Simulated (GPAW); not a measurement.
# The band structure of SiC

Moissanite 3C (SiC) in the cubic space group F4̄3m; a = 4.358 Å. These bands were calculated in GPAW with the PBE functional (a plane-wave cutoff of 600 eV). Dots are the computed points. Zero is the top of the valence band.

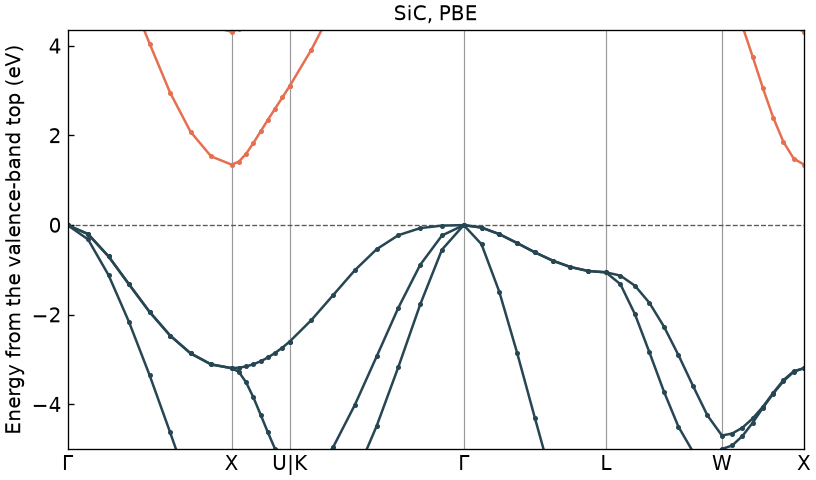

Along this path the valence-band top lies at Γ and the conduction-band bottom at X. That makes an indirect gap of 1.35 eV. Vertical transitions start at 4.54 eV, at X. Gaps from PBE tend to fall short of measured ones, often by a third or more.

| point | highest filled (eV) | lowest empty (eV) | difference (eV) |
| --- | --- | --- | --- |
| Γ | 0.00 | 6.26 | 6.26 |
| X | −3.19 | 1.35 | 4.54 |
| U | −2.60 | 3.10 | 5.70 |
| K | −2.60 | 3.10 | 5.70 |
| L | −1.05 | 5.43 | 6.49 |
| W | −4.70 | 5.21 | 9.90 |

Some of these levels lie outside the frame of the plot.

Wall times in the study that this comes from, which may hold more runs than are used here (GPAW, PBE, SiC, 2 atoms, cutoff 600 eV), all on 4 MPI ranks of Arm Neoverse V2, shared host:

| run | k-mesh | wall time |
| --- | --- | --- |
| SCF | 10×10×10 | 4 s |
| bands | – | 3.7 s |

Each time is that of one step. Some steps read the files of earlier runs, which need not all be listed here.
